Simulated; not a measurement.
## I_F (+1) in a 72-atom cell of Rb2SiF6 (Fm-3m)

Aim: the structure, spin and electronic states of I_F in Rb2SiF6 (Fm-3m) with charge +1. The model is a cell of 72 host atoms with 1 F taken out and 1 I put in.

Main program and level: unnamed code; plane-wave PAW DFT, LDA; relaxation and single points of a defect supercell at fixed charge in a uniform background.

## Step 1: Set-up

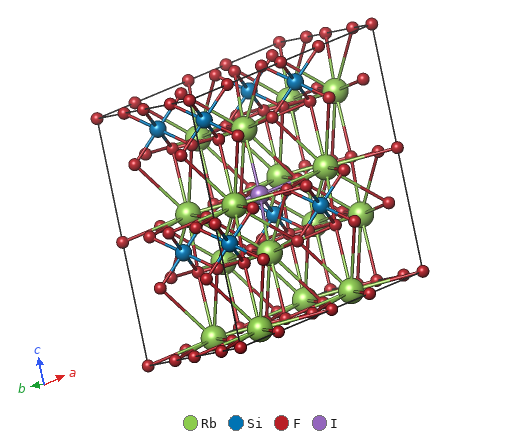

The starting structure, seen slightly off an axis (rubidium green, silicon blue, fluorine red, iodine purple). Bonds to atoms that aren't drawn are left out. Some periodic images of atoms are drawn too.

The cell holds 72 atoms: 16 Rb, 8 Si, 47 F and 1 I. Cell: a = 11.513 Å, b = 11.513 Å, c = 11.513 Å, α = 60.0°, β = 60.0°, γ = 60.0°. It derives from Rb2SiF6 (space group Fm-3m). Nearest the centre at fractional (0.396, 0.396, 0.604): I15 at 0.00 Å, Si66 at 1.69 Å, F44 at 2.39 Å, F22 at 2.39 Å, F52 at 2.39 Å, F36 at 2.39 Å, Rb1 at 2.90 Å, Rb29 at 2.90 Å. The cell carries charge +1.

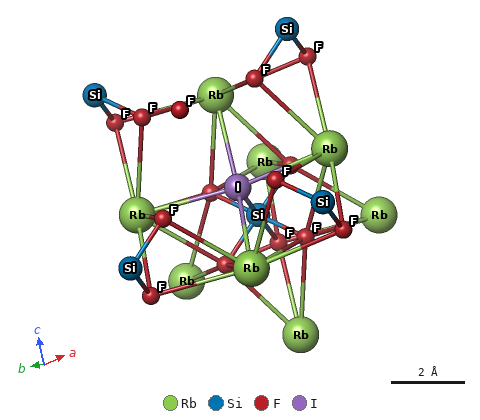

The atoms within 5 Å of the centre. Bonds to atoms that aren't drawn are left out.

Coordinates:

```xyz
72
Lattice="0.0000 8.1406 8.1406 8.1406 0.0000 8.1406 8.1406 8.1406 0.0000" Properties=species:S:1:pos:R:3 pbc="T T T"
Rb    6.1055    6.1055    6.1055
Rb    2.0352    2.0352    2.0352
Si    0.0000    0.0000    0.0000
F     4.0703    6.4512    4.0703
F     4.0703    4.0703    1.6894
F     4.0703    4.0703    6.4512
F     4.0703    1.6894    4.0703
F     6.4512    4.0703    4.0703
F     1.6894    4.0703    4.0703
Rb   10.1758   10.1758    6.1055
Rb    6.1055    6.1055    2.0352
Si    4.0703    4.0703    0.0000
F     8.1406   10.5215    4.0703
F     8.1406    8.1406    1.6894
I     8.1406    8.1406    6.4512
F     8.1406    5.7598    4.0703
F    10.5215    8.1406    4.0703
F     5.7598    8.1406    4.0703
Rb   10.1758    6.1055   10.1758
Rb    6.1055    2.0352    6.1055
Si    4.0703    0.0000    4.0703
F     8.1406    6.4512    8.1406
F     8.1406    4.0703    5.7598
F     8.1406    4.0703   10.5215
F     8.1406    1.6894    8.1406
F    10.5215    4.0703    8.1406
F     5.7598    4.0703    8.1406
Rb   14.2461   10.1758   10.1758
Rb   10.1758    6.1055    6.1055
Si    8.1406    4.0703    4.0703
F    12.2109   10.5215    8.1406
F    12.2109    8.1406    5.7598
F    12.2109    8.1406   10.5215
F    12.2109    5.7598    8.1406
F    14.5918    8.1406    8.1406
F     9.8301    8.1406    8.1406
Rb    6.1055   10.1758   10.1758
Rb    2.0352    6.1055    6.1055
Si    0.0000    4.0703    4.0703
F     4.0703   10.5215    8.1406
F     4.0703    8.1406    5.7598
F     4.0703    8.1406   10.5215
F     4.0703    5.7598    8.1406
F     6.4512    8.1406    8.1406
F     1.6894    8.1406    8.1406
Rb   10.1758   14.2461   10.1758
Rb    6.1055   10.1758    6.1055
Si    4.0703    8.1406    4.0703
F     8.1406   14.5918    8.1406
F     8.1406   12.2109    5.7598
F     8.1406   12.2109   10.5215
F     8.1406    9.8301    8.1406
F    10.5215   12.2109    8.1406
F     5.7598   12.2109    8.1406
Rb   10.1758   10.1758   14.2461
Rb    6.1055    6.1055   10.1758
Si    4.0703    4.0703    8.1406
F     8.1406   10.5215   12.2109
F     8.1406    8.1406    9.8301
F     8.1406    8.1406   14.5918
F     8.1406    5.7598   12.2109
F    10.5215    8.1406   12.2109
F     5.7598    8.1406   12.2109
Rb   14.2461   14.2461   14.2461
Rb   10.1758   10.1758   10.1758
Si    8.1406    8.1406    8.1406
F    12.2109   14.5918   12.2109
F    12.2109   12.2109    9.8301
F    12.2109   12.2109   14.5918
F    12.2109    9.8301   12.2109
F    14.5918   12.2109   12.2109
F     9.8301   12.2109   12.2109
```

Screening for the image-charge correction: ε∞ = 2.05, ε0 = 4.75, computed on the host (DFPT, LDA).

The cell's shortest repeat is 11.5 Å.

Spin is on, and the cell's moment is fixed at 1 μB.

## Step 2: Relaxation, LDA

The atoms start from small random displacements, which break the site symmetry. Forces are taken at one point at (¼, ¼, ¼). The cell holds 1 electron fewer than the neutral one, with a uniform background that keeps it neutral on the whole. The electron count is odd, so at least one spin is unpaired; this run locks the moment at 1 μB.

qp1_M1.relax/input.yaml

```yaml
crystal:
  lattice:
    - [0.0, 4.07031613, 4.07031613]
    - [4.07031613, 0.0, 4.07031613]
    - [4.07031613, 4.07031613, 0.0]
  atoms:
    - { symbol: Rb, position: [0.75, 0.75, 0.75] }
    - { symbol: Rb, position: [0.25, 0.25, 0.25] }
    - { symbol: Si, position: [0.0, 0.0, 0.0] }
    - { symbol: F, position: [0.79246745, 0.20753255, 0.79246745] }
    - { symbol: F, position: [0.20753255, 0.20753255, 0.79246745] }
    - { symbol: F, position: [0.79246745, 0.79246745, 0.20753255] }
    - { symbol: F, position: [0.20753255, 0.79246745, 0.20753255] }
    - { symbol: F, position: [0.20753255, 0.79246745, 0.79246745] }
    - { symbol: F, position: [0.79246745, 0.20753255, 0.20753255] }
  supercell: [2, 2, 2]
  defects: [{ substitution: { at: 14, symbol: I } }]
total_charge: 1
basis:
  ecutwfc: 420
  xc_grid: 2
hamiltonian:
  xc: lda
kpoints:
  mp_grid: { grid: [1, 1, 1], shift: [0.25, 0.25, 0.25] }
magnetization:
  spin_polarized: true
  initial_magnetization: 1
  spin_locking: { lock_magnetization: hard }
scf:
  occupations: { method: fixed }
  max_iter: 60
output:
  forces: true
  charged_corrections: { epsilon: 2.05, static_epsilon: 4.75 }
relax:
  f_tol: 0.02
  max_steps: 80
  random_displacement: { seed: 5012 }
checkpoint:
  write: "../qp1_M1.relax.run"
  compress: false
  write_wavefunctions: true
  write_every: 100000
```

Run with:

```
> dft run input.yaml --threads 4 --pin off --max-ram 6594MiB --backend cpu --events-out ev --progress --plain --runs-dir out
```

Numbers of over 12 decimals in the logs are rounded to 6 here.

The program printed:

```text
[... repeated set-up lines and file paths are left out, and long positions are rounded to six places ...]
Engine: dft, aarch64-unknown-linux-gnu
Pseudopotentials: kind: paw
Pseudopotential: Rb, paw, valence charge 9, recommended cutoff 420 eV (normal), Rb.paw
Pseudopotential: Si, paw, valence charge 4, recommended cutoff 420 eV (normal), Si.paw
Pseudopotential: F, paw, valence charge 7, recommended cutoff 420 eV (normal), F.paw
Pseudopotential: I, paw, valence charge 17, recommended cutoff 420 eV (normal), I.paw
Functional definition: SPW92
  exchange = slater_x
  correlation = pw_c
Crystal: 72 atoms, lattice volume = 1078.958 Å³
Basis set: ecut = 420 eV, 21187 PW (Γ), exchange–correlation on 160×160×160 points (8 copies of the dense FFT grid, shifted against one another)
Bands: 333, of which v1, the nominal top of the filled ones, is band 261 counted from 1 (260 counted from 0)
Symmetry: 1 space group operations
k-points: 1
Non-local potential: Rb, projectors of the file, l = 0: 3, l = 1: 2, l = 2: 2
Non-local potential: Si, projectors of the file, l = 0: 2, l = 1: 2, l = 2: 2
Non-local potential: F, projectors of the file, l = 0: 2, l = 1: 2, l = 2: 1
Non-local potential: I, projectors of the file, l = 0: 2, l = 1: 2, l = 2: 2, l = 3: 2
PAW form: soft (Blöchl's): semilocal exchange-correlation on the pseudo side does not see the compensation charge
PAW frozen core: Rb, regenerated for the run's functional, and the local potential with it (the file was generated under x = pbe(κ = 0.804, μ = 0.219515), c = pbe(β = 0.066725))
PAW frozen core: Si, regenerated for the run's functional, and the local potential with it (the file was generated under x = pbe(κ = 0.804, μ = 0.219515), c = pbe(β = 0.066725))
PAW frozen core: F, regenerated for the run's functional, and the local potential with it (the file was generated under x = pbe(κ = 0.804, μ = 0.219515), c = pbe(β = 0.066725))
PAW frozen core: I, regenerated for the run's functional, and the local potential with it (the file was generated under x = pbe(κ = 0.804, μ = 0.219515), c = pbe(β = 0.066725))
PAW one-centre angular grid: Rb, 110 points (default); XC on 64 Gauss nodes
PAW one-centre angular grid: Si, 110 points (default); XC on 64 Gauss nodes
PAW one-centre angular grid: F, 110 points (default); XC on 64 Gauss nodes
PAW one-centre angular grid: I, 590 points (default); XC on 64 Gauss nodes
Initial density: superposition of atomic densities (chi_scale 0.1, normalization cell, long waves kept (reshape's long-wave potential 0.31 eV rms))
Starting moments: Σ|m| = 1 μB on 72 of 72 sites
Initial wavefunctions: pseudopotential atomic-orbital guess
Functional: x = slater, c = lda
SCF iter   1: F=—  HF=-100394.780814 eV  |F-HF|=—  |Δ(HF+E_count)|=         —  Δρ=4.84e-2 (↑4.51e-2 ↓4.84e-2)  dr2=1.22e2  dr2_m=5.29e-1  M=1.000 μB ∫|m|=1.078 μB  β_m=0.30  ethr=3.10e-3  ⟨swp⟩=7.0  Hψ=2576  notcnv=0  defer=138
preconditioner: auto → Resta (q_TF=auto, 2.417 Å⁻¹)  ε∞=3.3  [insulator: Δε(μ)=0.043 eV  Ē_g=16.181 eV  n_scr=258 (ndim 8)  ℏωp=24.7 eV  f_vac=0.047  ε∞_Penn≈3.3]
spin=Collinear: Resta preconditioning applied to the charge; magnetization (m = ρ↑ − ρ↓) channel mixes plain (no charge-response kernel on spin).
SCF iter   2: F=—  HF=-100366.371500 eV  |F-HF|=—  |Δ(HF+E_count)|=    2.84e1  Δρ=2.75e-2 (↑2.26e-2 ↓2.75e-2)  dr2=4.77e1  dr2_m=4.98e-1  M=1.000 μB ∫|m|=1.092 μB  β_m=0.46  ethr=3.10e-3  ⟨swp⟩=3.0  Hψ=1178  notcnv=0  defer=140
SCF iter   3: F=—  HF=-100351.697747 eV  |F-HF|=—  |Δ(HF+E_count)|=    1.47e1  Δρ=2.11e-2 (↑1.29e-2 ↓2.11e-2)  dr2=1.21e1  dr2_m=4.67e-1  M=1.000 μB ∫|m|=1.150 μB  β_m=0.46  ethr=3.10e-3  ⟨swp⟩=3.5  Hψ=1226  notcnv=0  defer=140
SCF iter   4: F=—  HF=-100348.080640 eV  |F-HF|=—  |Δ(HF+E_count)|=    3.62e0  Δρ=9.77e-3 (↑5.86e-3 ↓9.77e-3)  dr2=2.84e0  dr2_m=2.02e-1  M=1.000 μB ∫|m|=1.129 μB  β_m=0.61  ethr=2.33e-3  ⟨swp⟩=2.5  Hψ=1170  notcnv=0  defer=141
SCF iter   5: F=—  HF=-100347.154071 eV  |F-HF|=—  |Δ(HF+E_count)|=   9.27e-1  Δρ=5.44e-3 (↑2.58e-3 ↓5.44e-3)  dr2=6.50e-1  dr2_m=5.15e-2  M=1.000 μB ∫|m|=1.094 μB  β_m=0.67  ethr=5.45e-4  ⟨swp⟩=3.5  Hψ=1065  notcnv=0  defer=141
SCF iter   6: F=—  HF=-100347.076338 eV  |F-HF|=—  |Δ(HF+E_count)|=   7.77e-2  Δρ=1.04e-2 (↑1.88e-3 ↓1.04e-2)  dr2=1.28e0  dr2_m=2.19e-1  M=1.000 μB ∫|m|=1.069 μB  β_m=0.52  ethr=1.25e-4  ⟨swp⟩=4.0  Hψ=1162  notcnv=0  defer=141
SCF iter   7: F=—  HF=-100346.996251 eV  |F-HF|=—  |Δ(HF+E_count)|=   8.01e-2  Δρ=2.85e-3 (↑9.02e-4 ↓2.85e-3)  dr2=1.27e-1  dr2_m=1.48e-2  M=1.000 μB ∫|m|=1.058 μB  β_m=0.49  ethr=1.25e-4  ⟨swp⟩=3.0  Hψ=1216  notcnv=0  defer=141
SCF iter   8: F=—  HF=-100346.980204 eV  |F-HF|=—  |Δ(HF+E_count)|=   1.60e-2  Δρ=1.98e-3 (↑3.72e-4 ↓1.98e-3)  dr2=4.88e-2  dr2_m=9.09e-3  M=1.000 μB ∫|m|=1.051 μB  β_m=0.69  ethr=2.44e-5  ⟨swp⟩=2.5  Hψ=995  notcnv=0  defer=141
SCF iter   9: F=—  HF=-100346.977273 eV  |F-HF|=—  |Δ(HF+E_count)|=   2.93e-3  Δρ=1.43e-3 (↑2.60e-4 ↓1.43e-3)  dr2=2.45e-2  dr2_m=4.46e-3  M=1.000 μB ∫|m|=1.051 μB  β_m=0.75  ethr=9.36e-6  ⟨swp⟩=3.5  Hψ=927  notcnv=0  defer=141
SCF iter  10: F=—  HF=-100346.974651 eV  |F-HF|=—  |Δ(HF+E_count)|=   2.62e-3  Δρ=6.07e-4 (↑1.46e-4 ↓6.07e-4)  dr2=4.86e-3  dr2_m=7.81e-4  M=1.000 μB ∫|m|=1.051 μB  β_m=0.59  ethr=4.71e-6  ⟨swp⟩=3.0  Hψ=1024  notcnv=0  defer=141
SCF iter  11: F=—  HF=-100346.975649 eV  |F-HF|=—  |Δ(HF+E_count)|=   9.98e-4  Δρ=2.97e-4 (↑5.78e-5 ↓2.97e-4)  dr2=1.12e-3  dr2_m=2.45e-4  M=1.000 μB ∫|m|=1.052 μB  β_m=0.80  ethr=9.33e-7  ⟨swp⟩=2.0  Hψ=1180  notcnv=0  defer=141
SCF iter  12: F=—  HF=-100346.975579 eV  |F-HF|=—  |Δ(HF+E_count)|=   7.00e-5  Δρ=5.02e-4 (↑6.94e-5 ↓5.02e-4)  dr2=2.89e-3  dr2_m=6.07e-4  M=1.000 μB ∫|m|=1.053 μB  β_m=0.61  ethr=2.14e-7  ⟨swp⟩=2.5  Hψ=1246  notcnv=0  defer=141  recentre
SCF iter  13: F=—  HF=-100346.975521 eV  |F-HF|=—  |Δ(HF+E_count)|=   5.76e-5  Δρ=1.71e-4 (↑2.65e-5 ↓1.71e-4)  dr2=3.80e-4  dr2_m=7.50e-5  M=1.000 μB ∫|m|=1.052 μB  β_m=0.54  ethr=2.14e-7  ⟨swp⟩=2.5  Hψ=1130  notcnv=0  defer=141
SCF iter  14: F=—  HF=-100346.975481 eV  |F-HF|=—  |Δ(HF+E_count)|=   4.08e-5  Δρ=5.75e-5 (↑1.12e-5 ↓5.75e-5)  dr2=4.73e-5  dr2_m=8.61e-6  M=1.000 μB ∫|m|=1.053 μB  β_m=0.54  ethr=7.29e-8  ⟨swp⟩=2.5  Hψ=980  notcnv=0  defer=141
SCF iter  15: F=—  HF=-100346.975475 eV  |F-HF|=—  |Δ(HF+E_count)|=   6.11e-6  Δρ=1.12e-5 (↑3.76e-6 ↓1.12e-5)  dr2=2.13e-6  dr2_m=2.74e-7  M=1.000 μB ∫|m|=1.053 μB  β_m=0.77  ethr=1.92e-9  ⟨swp⟩=3.0  Hψ=2624  notcnv=0
[...]
relax step   6: F+E_penalty+E_count = -100363.93605716 eV  Δ(F+E_penalty+E_count) = -2.030e-1 eV  max|allowed force component| = 7.536e-1 eV/Å  Δτ_max = 0.2000 Å  (8 SCF iters, dr2 threshold 1.00e-4 eV, accepted)
relax step   7: F+E_penalty+E_count = -100364.03658332 eV  Δ(F+E_penalty+E_count) = -1.005e-1 eV  max|allowed force component| = 3.813e-1 eV/Å  Δτ_max = 0.1980 Å  (6 SCF iters, dr2 threshold 8.96e-5 eV, accepted)
relax step   8: F+E_penalty+E_count = -100364.09647593 eV  Δ(F+E_penalty+E_count) = -5.989e-2 eV  max|allowed force component| = 2.294e-1 eV/Å  Δτ_max = 0.1391 Å  (6 SCF iters, dr2 threshold 3.72e-5 eV, accepted)
relax step   9: F+E_penalty+E_count = -100364.09261218 eV  Δ(F+E_penalty+E_count) = +3.864e-3 eV  max|allowed force component| = 3.103e-1 eV/Å  Δτ_max = 0.0973 Å  (7 SCF iters, dr2 threshold 1.35e-5 eV, rejected (line search))
relax step  10: F+E_penalty+E_count = -100364.11482002 eV  Δ(F+E_penalty+E_count) = -1.834e-2 eV  max|allowed force component| = 5.701e-2 eV/Å  Δτ_max = 0.0465 Å  (8 SCF iters, accepted)
relax step  11: F+E_penalty+E_count = -100364.11579023 eV  Δ(F+E_penalty+E_count) = -9.702e-4 eV  max|allowed force component| = 8.379e-2 eV/Å  Δτ_max = 0.0244 Å  (8 SCF iters, accepted)
relax step  12: F+E_penalty+E_count = -100364.11633918 eV  Δ(F+E_penalty+E_count) = -5.489e-4 eV  max|allowed force component| = 5.946e-2 eV/Å  Δτ_max = 0.0181 Å  (6 SCF iters, dr2 threshold 4.39e-7 eV, accepted)
relax step  13: F+E_penalty+E_count = -100364.11692980 eV  Δ(F+E_penalty+E_count) = -5.906e-4 eV  max|allowed force component| = 2.333e-2 eV/Å  Δτ_max = 0.0100 Å  (5 SCF iters, dr2 threshold 1.78e-6 eV, accepted)
SCF iter   1: F=—  HF=-100364.115305 eV  |F-HF|=—  |Δ(HF+E_count)|=         —  Δρ=1.53e-4 (↑1.51e-4 ↓1.53e-4)  dr2=3.79e-4  dr2_m=5.20e-6  M=1.000 μB ∫|m|=1.054 μB  β_m=0.30  ethr=1.56e-6  ⟨swp⟩=5.0  Hψ=1381  notcnv=0  defer=141
SCF iter   2: F=—  HF=-100364.115245 eV  |F-HF|=—  |Δ(HF+E_count)|=   5.99e-5  Δρ=1.04e-4 (↑1.04e-4 ↓1.04e-4)  dr2=1.65e-4  dr2_m=2.33e-6  M=1.000 μB ∫|m|=1.054 μB  β_m=0.58  ethr=7.27e-8  ⟨swp⟩=1.0  Hψ=696  notcnv=0  defer=141
SCF iter   3: F=—  HF=-100364.115213 eV  |F-HF|=—  |Δ(HF+E_count)|=   3.19e-5  Δρ=1.51e-5 (↑1.48e-5 ↓1.51e-5)  dr2=4.31e-6  dr2_m=6.08e-8  M=1.000 μB ∫|m|=1.054 μB  β_m=0.63  ethr=3.17e-8  ⟨swp⟩=2.0  Hψ=993  notcnv=0  defer=140
SCF iter   4: F=—  HF=-100364.116984 eV  |F-HF|=—  |Δ(HF+E_count)|=   1.77e-3  Δρ=5.62e-6 (↑5.62e-6 ↓5.58e-6)  dr2=8.25e-7  dr2_m=3.93e-9  M=1.000 μB ∫|m|=1.054 μB  β_m=0.65  ethr=8.28e-10  ⟨swp⟩=2.0  Hψ=1043  notcnv=0  defer=140
SCF iter   5: F=-100364.116984 eV  HF=-100364.116984 eV  |F-HF|=2.60e-8  |Δ(HF+E_count)|=   1.85e-7  Δρ=1.34e-6 (↑1.32e-6 ↓1.34e-6)  dr2=6.44e-8  dr2_m=1.28e-10  M=1.000 μB ∫|m|=1.054 μB  ethr=1.92e-11  ⟨swp⟩=2.0  Hψ=2238  notcnv=0
SCF 14 converged in 5 iterations: F = -100364.116984 eV  dr2 = 6.44e-8
relax step  14: F+E_penalty+E_count = -100364.11698380 eV  Δ(F+E_penalty+E_count) = -5.400e-5 eV  max|allowed force component| = 1.407e-2 eV/Å  Δτ_max = 0.0046 Å  (5 SCF iters, accepted)
NSCF: frozen V_eff on 1 k-points
the band table was solved once a step of the walk had ended and its energy, with any forces and stress, was formed, with the checks that follow a solve (3159 applications of the Hamiltonian). They found nothing against the state; [...]
SCF converged after 5 iterations
Magnetization: 1.0000 μB (261.0000 up, 260.0000 down)
Absolute magnetization: 1.0512 μB (∫|ρ↑−ρ↓|, with the PAW one-centre terms)
Spin contamination: 0.0011 ħ² per cell (⟨S²⟩ above its minimum at these occupations)
Per-site moments (μB) at R_I (Å): [(0.00515699, 1.083929), (1.2489823331933818e-5, 1.152134), (-1.146430022774861e-5, 0.696539), [... 69 left out ...]
Free energy (F): -100364.116984 eV
Harris-Foulkes:  -100364.116984 eV  (|F-HF|=2.60e-8)
Internal energy: -100364.116984 eV  (E = F + TS)
E sigma→0 (E₀):  -100364.116984 eV
Fermi energy:    3.596469 (↑ 3.362296, ↓ 3.596469) eV
--- Per-component energies (eV) ---
  E_band       = -3315.536933
  E_kinetic    = 13393.190817
  E_local      = -41610.402476  (includes V_loc(G=0)·N_el)
  E_nonlocal   = 6493.925545
  E_hartree    = 15067.256437
  E_xc         = -6331.849478
  E_vxc        = -7481.302909  (∫ρ·V_xc dr)
  E_paw        = -57752.026673  (= ΣΔE_a)
  E_vpaw       = -4245.557987  (= ΣTr[D̂ρ^β])
  E_aug_tail   = 0.094969  (compensation charges beyond the density's cutoff)
  E_ewald      = -29635.424964
  E_core_change = 11.118839  (= ΣΔE_core)
  E_smearing   = -0.000000  (= −TS)
  E_closure    = -0.000000  (closes the sum)
  E_deformation_potential = 13.364148  (in the stress; not in F)
  Σ components = -100364.116984   (vs F -100364.116984, Δ=0.00e0)
--- Forces (eV/Å), atoms counted from 1 ---
  atom   1  Rb    -0.00247691    -0.00399511     0.00201906
  atom   2  Rb     0.00197113     0.00224439    -0.00204863
  [... 7 atoms left out ...]
  atom  10  Rb    -0.00043692     0.00053497     0.00164931
  [... 4 atoms left out ...]
  atom  15  I      0.00718079    -0.00053913     0.00695212
  [... 6 atoms left out ...]
  atom  22  F     -0.00090846     0.00174218     0.00302675
  [... 6 atoms left out ...]
  atom  29  Rb    -0.00094277     0.00136501     0.00128844
  [... 6 atoms left out ...]
  atom  36  F      0.00027566    -0.00012086     0.00207662
  [... 7 atoms left out ...]
  atom  44  F      0.00176061     0.00015612     0.00066642
  [... 2 atoms left out ...]
  atom  47  Rb    -0.00282323     0.00510848     0.00288773
  [... 4 atoms left out ...]
  atom  52  F     -0.00077847    -0.00061830     0.00288927
  [... 13 atoms left out ...]
  atom  66  Si     0.00338460    -0.00166991    -0.00731934
  [... 6 atoms left out ...]
  max |Σ_I F_I| component: 1.77e-5 eV/Å
--- Charged-cell corrections in eV (Makov–Payne, q = +1.000 e, ε = 4.750) ---
  F (periodic)     = -100364.116984  (uncorrected; the corrections below are reported, never added to it)
  E_corr1          = +0.426841  (monopole, q²α_M/2εL)
  F Makov-Payne    = -100363.690143  (F + E_corr1; no measured alignment; for a localised charge, not one spread in a band: unchecked)
  no potential alignment in this run, which stands beside a crystal: run the host's input off dft write-host-input, and read the two finished runs by dft place-levels (neither reads a slab, a wire or a sheet, whose cell leaves a vacuum)
--- Band table (eV) ---
  k-point 0 ↑: bands = ["-40.3491", "-40.2634", "-40.2073", "-39.8890", [... 325 left out ...] "14.5292", "14.5697", "14.6004", "14.6105"]
  k-point 0 ↓: bands = ["-40.1658", "-40.1156", "-40.0599", "-39.8460", [... 325 left out ...] "14.5391", "14.5788", "14.6087", "14.6210"]
--- Relaxed structure (14 steps of the walk, 13 accepted, 0 SCFs on fresh bases) ---
  F+E_penalty+E_count = -100364.11698380 eV   max|allowed force component| = 1.407e-2 eV/Å
  atoms:
    - { symbol: Rb, position: [0.363350, 0.382038, 0.352067] }
    - { symbol: Rb, position: [0.130570, 0.124526, 0.124973] }
    [... 7 atoms left out ...]
    - { symbol: Rb, position: [0.381879, 0.363746, 0.902785] }
    [... 4 atoms left out ...]
    - { symbol: I, position: [0.314430, 0.314911, 0.685316] }
    [... 6 atoms left out ...]
    - { symbol: F, position: [0.384173, 0.587229, 0.413104] }
    [... 6 atoms left out ...]
    - { symbol: Rb, position: [0.097107, 0.648615, 0.617954] }
    [... 6 atoms left out ...]
    - { symbol: F, position: [0.381379, 0.583580, 0.618502] }
    [... 7 atoms left out ...]
    - { symbol: F, position: [0.583097, 0.381757, 0.416724] }
    [... 2 atoms left out ...]
    - { symbol: Rb, position: [0.648057, 0.097788, 0.636189] }
    [... 4 atoms left out ...]
    - { symbol: F, position: [0.586768, 0.384583, 0.615667] }
    [... 13 atoms left out ...]
    - { symbol: Si, position: [0.494983, 0.495419, 0.504871] }
    [... 6 atoms left out ...]
```

Wall time 10 min (4 threads of Arm Neoverse V2, shared host); peak memory 3.8 GiB.

[end of part 1 of 3]

[Logs are printed without paths, hosts, clocks, repeated set-up lines and the standing remarks that a program may print on its own settings, such as how far it seeks lower states.]

[Hosts, paths, dates, database ids (printed as entryN), source tags and the programs' standing remarks are cut or masked in the printed files.]

[A defect's name tells the site on which it was built; relaxed atoms can leave that site.]

[For some hosts the program warned that the k-mesh of the response run may be too coarse for force constants and the static dielectric constant; such warnings are not shown here.]
